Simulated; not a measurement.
# CeO2 (Fm-3m): from the cell to its phonons, part 2 of 2

Wanted: phonon frequencies of CeO2 (Fm-3m) and what follows from them.

DFT PBEsol+U, scalar-relativistic, plane waves, PAW.

So far. Step 4 (Tight relaxation): The forces vanish by symmetry and the pressure is 0.007 GPa, within the tolerances set. The cell now holds 13.19 Å³/atom. The relaxed cell has a = 5.409 Å (conventional setting).

## (5) Linear response at the zone centre

The zone centre is the only wavevector solved here; it holds the modes that light can see, as far as symmetry allows. No field response is asked.

Input file input.yaml:

```yaml
crystal:
  lattice:
    - [0.0, 2.7045470875, 2.7045470875]
    - [2.7045470875, 0.0, 2.7045470875]
    - [2.7045470875, 2.7045470875, 0.0]
  atoms:
    - { symbol: Ce, position: [0.0, 0.0, 0.0] }
    - { symbol: O, position: [0.25, 0.25, 0.25] }
    - { symbol: O, position: [0.75, 0.75, 0.75] }
kpoints:
  mp_grid: { grid: [8, 8, 8] }
hamiltonian:
  xc: pbesol
  hubbard: { sites: [{ species: Ce, l: f, u_eff: 5.0 }] }
scf:
  occupations: { method: fixed }
  convergence: { dr2_threshold: 1.0e-10 }
output:
  eigenvalues: true
phonons:
  method: dfpt
```

Run with:

```sh
$ dft run input.yaml --threads 4 --pin off --max-ram 7168MiB --backend cpu --events-out ev --progress --plain --runs-dir out
```

Numbers of over 12 decimals in the logs are rounded to 6 here.

Output:

```text
[...]
Crystal: 3 atoms, lattice volume = 39.565 Å³
Basis set: ecut = 420 eV, 749 PW (Γ), exchange–correlation on 54×54×54 points (8 copies of the dense FFT grid, shifted against one another)
Bands: 16, of which v1, the nominal top of the filled ones, is band 12 counted from 1 (11 counted from 0)
Symmetry: 48 space group operations
k-points: 95 of 512 (irreducible under 4 space group operations, time reversal used)
[...]
SCF iter   1: F=—  HF=-7614.081028 eV  |F-HF|=—  |Δ(HF+E_count)|=         —  Δρ=2.14e-1  dr2=1.05e1  ethr=3.10e-3  ⟨swp⟩=3.0  Hψ=6736  notcnv=0  defer=55
[...]
SCF iter  14: F=-7609.960977 eV  HF=-7609.960977 eV  |F-HF|=9.19e-11  |Δ(HF+E_count)|=   4.01e-9  Δρ=5.02e-7  dr2=8.73e-11  ethr=1.00e-12  ⟨swp⟩=11.4  Hψ=13854  notcnv=0
SCF 1 converged in 14 iterations: F = -7609.960977 eV  dr2 = 8.73e-11
[...]
NSCF: frozen V_eff on 29 k-points
[...]
DFPT response loops at q = (0, 0, 0) (fractional): preconditioner auto → none (the input reference at scf.mixing.eps_inf says where Resta's filter doesn't serve); β = 0.50; Anderson in place of MSR1; while a model of the screening serves, it and β = 1 on shorter waves in the place of filter and β
SCF converged after 14 iterations
Free energy (F): -7609.960977 eV
[...]
Internal energy: -7609.960977 eV  (E = F + TS)
E sigma→0 (E₀):  -7609.960977 eV
Fermi energy:    11.415972 eV
[...]
--- Band table (eV; the first three rows and the last of 95) ---
  k-point 0: bands = [... 8 lower, 7.2938, 10.9412, 10.9412, 10.9412, 13.9052, 14.2280, 14.2280, 14.2280]
  k-point 1: bands = [... 8 lower, 7.7063, 10.7543, 10.8412, 10.8412, 13.9237, 14.2091, 14.2091, 14.2291]
  k-point 2: bands = [... 8 lower, 8.6838, 10.4073, 10.6694, 10.6694, 13.9740, 14.1445, 14.1445, 14.2318]
  k-point 94: bands = [... 8 lower, 10.2637, 10.2637, 10.6171, 10.7453, 13.8980, 14.0418, 14.0418, 14.2527]
Occupation matrices written to <dir>
--- Phonons (Γ-DFPT): 2 representative perturbations + reference (Σ response iterations 19) ---
  ASR residual: 3.246e-4 → 0.000e0 eV/Å²; symmetrization residual: 6.696e-8 eV/Å²
  ASR residual per site (eV/Å²): 1.28e-4 3.25e-4 3.25e-4
  Γ frequencies (cm⁻¹): 0.00 0.00 0.00 279.97 279.97 279.97 447.59 447.59 447.59
  non-analytic LO–TO correction: not included (Born effective charges unavailable; polar crystals: no LO–TO splitting at Γ)
```

Wall time 8.7 s (4 threads of Arm Neoverse V2, shared host); peak memory 0.81 GiB.

Reading the cycles: dr2 is the Hartree energy of the density residual (eV), the measure of convergence; HF is the Harris–Foulkes estimate of the energy, which meets the free energy F at convergence.

This step gave:

- sum-rule residual before enforcement: 3.25e-4 eV/Å²
- point group: m-3m
- highest optical mode at the zone centre (no LO-TO term): 447.6 cm⁻¹
- lowest optical zone-centre mode: 280.0 cm⁻¹

Without the LO-TO term. Patterns of degenerate modes are one choice out of their space. Modes at Γ, with each element's share of the kinetic energy:

| mode | frequency (cm⁻¹) | symmetry | Ce % | O % |
| --- | --- | --- | --- | --- |
| 1 | 0.0 | acoustic | 81 | 19 |
| 2 | 0.0 | acoustic | 81 | 19 |
| 3 | 0.0 | acoustic | 81 | 19 |
| 4 | 280.0 | T1u | 19 | 81 |
| 5 | 280.0 | T1u | 19 | 81 |
| 6 | 280.0 | T1u | 19 | 81 |
| 7 | 447.6 | T2g | 0 | 100 |
| 8 | 447.6 | T2g | 0 | 100 |
| 9 | 447.6 | T2g | 0 | 100 |

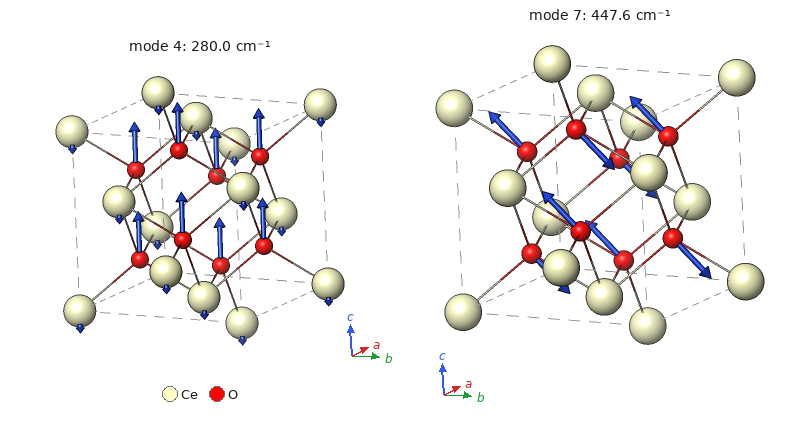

Displacement patterns of modes 4 and 7 at Γ; arrows are exaggerated. Some periodic images of atoms are drawn too.

Before it was imposed, the acoustic sum rule was missed by 3.2e-4 eV/Å². Small misses are needed for a sound result but don't prove that mesh and cutoff are converged. The lowest optical mode is real, 280 cm⁻¹.

## (6) Results

```yaml
space_group_after_relaxation_within_0p01_a: Fm-3m
volume_per_atom: 13.2 Å³
gap_on_the_k_mesh: 2.39 eV
highest_optical_mode_at_the_zone_centre_no_lo_to_term: 448 cm⁻¹
lowest_optical_zone_centre_mode: 280 cm⁻¹
imaginary_modes_at_gamma_the_only_wavevector_solved: none
```

What this shows: The structure is stable against zone-centre distortions, since no mode there is imaginary; other wavevectors were not solved, so zone-boundary instabilities are untested. Without the field, the optical modes at Γ span 280 to 448 cm⁻¹. No dispersion was computed. The highest mode in this list at Γ, 447.6 cm⁻¹, is mostly motion of O (100 % of the kinetic energy). Spin-orbit coupling is left out, which can matter for the heavy elements here. These are harmonic frequencies at zero temperature: anharmonic shifts, linewidths and thermal expansion are left out.

Comparison with the measured values:

| quantity | measured | PBEsol+U, PAW |
| --- | --- | --- |
| lattice constant a (Å) | 5.41168 | 5.409 (-0.0 %) |
| Raman mode, F2g (cm⁻¹) | 465 | 448 (-3.7 %) |

Measured values from pmc:5294393 (2017) and arxiv:1205.3334 (2012).

How well it matches: The lattice constant a matches within 0.05 %: good agreement. The Raman mode is off by -3.7 %: fair agreement. The grades are ours: good and fair within 0.7 and 1.5 % for the lattice constant a and 3 and 7 % for the Raman mode. Zero-point motion and thermal expansion (measured at up to 300 K) are not in the computed lattice constants and Raman mode.

[Logs are printed without paths, hosts, clocks, repeated set-up lines and the standing remarks that a program may print on its own settings, such as how far it seeks lower states.]

[Hosts, paths, dates, database ids (printed as entryN), source tags and the programs' standing remarks are cut or masked in the printed files.]
